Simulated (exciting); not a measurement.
**Electron–core-hole interaction in the O K spectrum of SiO2 (Stishovite)**

Wanted: the near-edge spectrum and the bound core excitons at the O K edge of SiO2 (Stishovite).

Main program and level: exciting sodium; X-ray absorption, core-level Bethe-Salpeter equation, exchange and statically screened direct term, Tamm-Dancoff, all-electron LAPW+lo PBEsol.

**1. The structure**

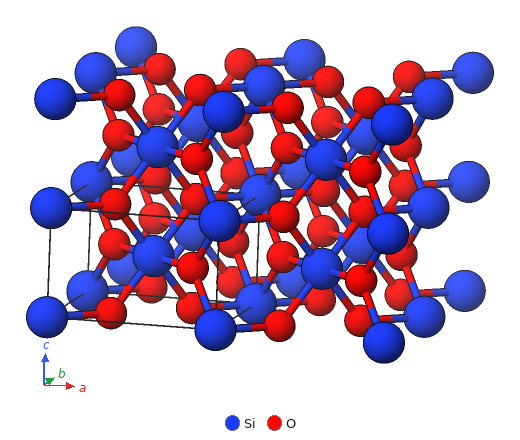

Start, viewed slightly off an axis; silicon blue, oxygen red. 2×2×2 cells are drawn. Some periodic images of atoms are drawn too.

As a file:

```cif
data_structure
_symmetry_space_group_name_H-M 'P 1'
_symmetry_Int_Tables_number 1
_cell_length_a 4.1773
_cell_length_b 4.1773
_cell_length_c 2.6652
_cell_angle_alpha 90.000
_cell_angle_beta 90.000
_cell_angle_gamma 90.000
_cell_volume 46.51
loop_
_atom_site_label
_atom_site_type_symbol
_atom_site_fract_x
_atom_site_fract_y
_atom_site_fract_z
_atom_site_occupancy
Si1 Si 0.50000 0.50000 0.50000 1
Si2 Si 0.00000 0.00000 0.00000 1
O3 O 0.80590 0.19410 0.50000 1
O4 O 0.69410 0.69410 0.00000 1
O5 O 0.19410 0.80590 0.50000 1
O6 O 0.30590 0.30590 0.00000 1
```

Differences between curves are given as r.m.s. difference over r.m.s. height.

**2. The self-consistent potential**

The species files are the program's own, with muffin-tin radii set in the input.

Contents of input.xml:

```
<input>
  <title>SiO2</title>
  <structure speciespath="." autormt="false" epslat="1.0e-5">
    <crystal>
      <basevect>7.8939529390 0.0000000000 0.0000000000</basevect>
      <basevect>0.0000000000 7.8939529390 0.0000000000</basevect>
      <basevect>0.0000000000 0.0000000000 5.0364980664</basevect>
    </crystal>
    <species speciesfile="Si.xml" rmt="1.868">
      <atom coord="0.5000000000 0.5000000000 0.5000000000"/>
      <atom coord="0.0000000000 0.0000000000 0.0000000000"/>
    </species>
    <species speciesfile="O.xml" rmt="1.354">
      <atom coord="0.8059000000 0.1941000000 0.5000000000"/>
      <atom coord="0.6941000000 0.6941000000 0.0000000000"/>
      <atom coord="0.1941000000 0.8059000000 0.5000000000"/>
      <atom coord="0.3059000000 0.3059000000 0.0000000000"/>
    </species>
  </structure>
  <groundstate do="fromscratch" xctype="GGA_PBE_SOL" ngridk="4 4 6" rgkmax="7" gmaxvr="14" nempty="8" swidth="0.001" maxscl="100" epsengy="1e-5"/>
</input>
```

Command:

```
$ OMP_NUM_THREADS=1 mpirun -n 4 exciting
```

The program printed:

```text
EXCITING SODIUM started
********************************************************************************
* Ground-state run starting from atomic densities                              *
********************************************************************************
+ Starting initialization                                                      +
 Lattice vectors (cartesian) :
      7.8939529390      0.0000000000      0.0000000000
      0.0000000000      7.8939529390      0.0000000000
      0.0000000000      0.0000000000      5.0364980664
 Reciprocal lattice vectors (cartesian) :
      0.7959491722      0.0000000000      0.0000000000
      0.0000000000      0.7959491722      0.0000000000
      0.0000000000      0.0000000000      1.2475305707
 Unit cell volume                           :     313.8468235190
 Brillouin zone volume                      :       0.7903543858
 Species :    1 (Si)
     parameters loaded from                 :    Si.xml
     name                                   :    silicon
     nuclear charge                         :     -14.00000000
     electronic charge                      :      14.00000000
     atomic mass                            :   51196.73454000
     muffin-tin radius                      :       1.86800000
     # of radial points in muffin-tin       :     300
     atomic positions (lattice) :
       1 :   0.00000000  0.00000000  0.00000000
       2 :   0.50000000  0.50000000  0.50000000
 Species :    2 (O)
     parameters loaded from                 :    O.xml
     name                                   :    oxygen
     nuclear charge                         :      -8.00000000
     electronic charge                      :       8.00000000
     atomic mass                            :   29165.12203000
     muffin-tin radius                      :       1.35400000
     # of radial points in muffin-tin       :     250
     atomic positions (lattice) :
       1 :   0.30590000  0.69410000  0.00000000
       2 :   0.19410000  0.19410000  0.50000000
       3 :   0.69410000  0.30590000  0.00000000
       4 :   0.80590000  0.80590000  0.50000000
 Total number of atoms per unit cell        :       6
 Spin treatment                             :    spin-unpolarised
 Number of Bravais lattice symmetries       :      16
 Number of crystal symmetries               :      16
 k-point grid                               :       4    4    6
 Total number of k-points                   :      24
 k-point set is reduced with crystal symmetries
 R^MT_min * |G+k|_max (rgkmax)              :       7.00000000
 Species with R^MT_min                      :       2 (O)
 Maximum |G+k| for APW functions            :       5.16986706
 Maximum |G| for potential and density      :      14.00000000
 G-vector grid sizes                        :      36    36    24
 Total number of G-vectors                  :   14515
 Maximum angular momentum used for
     APW functions                          :       8
     computing H and O matrix elements      :       8
     potential and density                  :       8
     inner part of muffin-tin               :       2
 Total nuclear charge                       :     -60.00000000
 Total electronic charge                    :      60.00000000
 Total core charge                          :      28.00000000
 Total valence charge                       :      32.00000000
 Number of empty states                     :       8
 Total number of valence states             :      25
 Maximum Hamiltonian size                   :     776
 Maximum number of plane-waves              :     752
 Total number of local-orbitals             :      24
 Exchange-correlation type                  :      22
     PBEsol, Phys. Rev. Lett. 100, 136406 (2008)
     Generalised gradient approximation (GGA)
 Smearing scheme                            :    Gaussian
 Smearing width                             :       0.00100000
 Using multisecant Broyden potential mixing
+ Ending initialization                                                        +
********************************************************************************
* Groundstate module started                                                   *
********************************************************************************
 Output level for this task is set to normal
+ Self-consistent loop started                                                 +
 Density and potential initialised from atomic data
+ SCF iteration number :    1                                                  +
 Total energy                               :      -884.33270898
 _______________________________________________________________
 Fermi energy                               :         0.35946156
 Kinetic energy                             :       879.70858765
 Coulomb energy                             :     -1688.96682415
 Exchange energy                            :       -72.45385536
 Correlation energy                         :        -2.62061711
 DOS at Fermi energy (states/Ha/cell)       :         0.00000000
 Electron charges :
     core                                   :        28.00000000
     core leakage                           :         0.01575507
     valence                                :        32.00000000
     interstitial                           :        10.07708535
     charge in muffin-tin spheres :
                  atom     1    Si          :        11.32376507
                  atom     2    Si          :        11.32376507
                  atom     3     O          :         6.81884613
                  atom     4     O          :         6.81884613
                  atom     5     O          :         6.81884613
                  atom     6     O          :         6.81884613
     total charge in muffin-tins            :        49.92291465
     total charge                           :        60.00000000
 Estimated fundamental gap                  :         0.26642628
        valence-band maximum at    1      0.0000  0.0000  0.0000
     conduction-band minimum at    1      0.0000  0.0000  0.0000
[... further iterations ...]
| Convergence targets achieved. Performing final SCF iteration                 +
 Total energy                               :      -879.39045632
 _______________________________________________________________
 Fermi energy                               :         0.41899957
 Kinetic energy                             :       880.06353291
 Coulomb energy                             :     -1685.12471985
 Exchange energy                            :       -71.69160535
 Correlation energy                         :        -2.63766403
 DOS at Fermi energy (states/Ha/cell)       :         0.00000000
 Electron charges :
     core                                   :        28.00000000
     core leakage                           :         0.01459072
     valence                                :        32.00000000
     interstitial                           :        10.94951075
     charge in muffin-tin spheres :
                  atom     1    Si          :        11.59194130
                  atom     2    Si          :        11.59194130
                  atom     3     O          :         6.46665166
                  atom     4     O          :         6.46665166
                  atom     5     O          :         6.46665166
                  atom     6     O          :         6.46665166
     total charge in muffin-tins            :        49.05048925
     total charge                           :        60.00000000
 Estimated fundamental gap                  :         0.20570517
        valence-band maximum at    1      0.0000  0.0000  0.0000
     conduction-band minimum at    1      0.0000  0.0000  0.0000
+ Self-consistent loop stopped                                                 +
 STATE.OUT is written
********************************************************************************
* Groundstate module stopped                                                   *
********************************************************************************
 Total time spent (seconds)                 :        93.83
- CAUTION! Warnings have been written in file WARNING.OUT !                    -
| EXCITING SODIUM stopped                                                      =
```

Run time: 94 s. Hardware: 4 MPI ranks of Arm Neoverse V1, shared host.

The warnings file holds hints only, no warning.

The mesh shows a gap of 5.60 eV. Core levels (Dirac, from the valence top):

```csv
atom,level,energy (eV)
Si,1s1/2,-1777.1
Si,2s1/2,-133.8
Si,2p1/2,-90.5
Si,2p3/2,-89.8
O,1s1/2,-503.3
```

**3. A richer basis for the empty states**

Each species file gets more local orbitals, built from u and its energy derivative at 0.15 Ha and u at 0.9 Ha.

input.xml is that of step 2.

Contents of SPECIES.xml, added lines:

```
<lo l="L">  <!-- L = 0, 1, 2 -->
  <wf matchingOrder="0" trialEnergy="0.1500" searchE="false"/>
  <wf matchingOrder="1" trialEnergy="0.1500" searchE="false"/>
  <wf matchingOrder="0" trialEnergy="0.9000" searchE="false"/>
</lo>
```

Command:

```
$ OMP_NUM_THREADS=1 mpirun -n 4 exciting
```

The program printed:

```text
EXCITING SODIUM started
********************************************************************************
* Ground-state run starting from atomic densities                              *
********************************************************************************
+ Starting initialization                                                      +
[... lattice and species ...]
 Spin treatment                             :    spin-unpolarised
 Number of Bravais lattice symmetries       :      16
[...]
+ Self-consistent loop stopped                                                 +
 STATE.OUT is written
********************************************************************************
* Groundstate module stopped                                                   *
********************************************************************************
 Total time spent (seconds)                 :       105.42
- CAUTION! Warnings have been written in file WARNING.OUT !                    -
| EXCITING SODIUM stopped                                                      =
[key lines of the parts left out:]
Total energy                               :      -879.39208416
Fermi energy                               :         0.41964778
```

Run time: 1.8 min. Hardware: 4 MPI ranks.

Against the first ground state the total energy moves by -7 meV an atom and the gap by 0.00 eV.

(Part 1 of 3 ends here.)

[Banner, clock and machine lines of the logs are left out without a mark of their own.]

[Logs are printed without paths, hosts, clocks, repeated set-up lines and the standing remarks that a program may print on its own settings, such as how far it seeks lower states.]

[Hosts, paths, dates, database ids (printed as entryN), source tags and the programs' standing remarks are cut or masked in the printed files.]
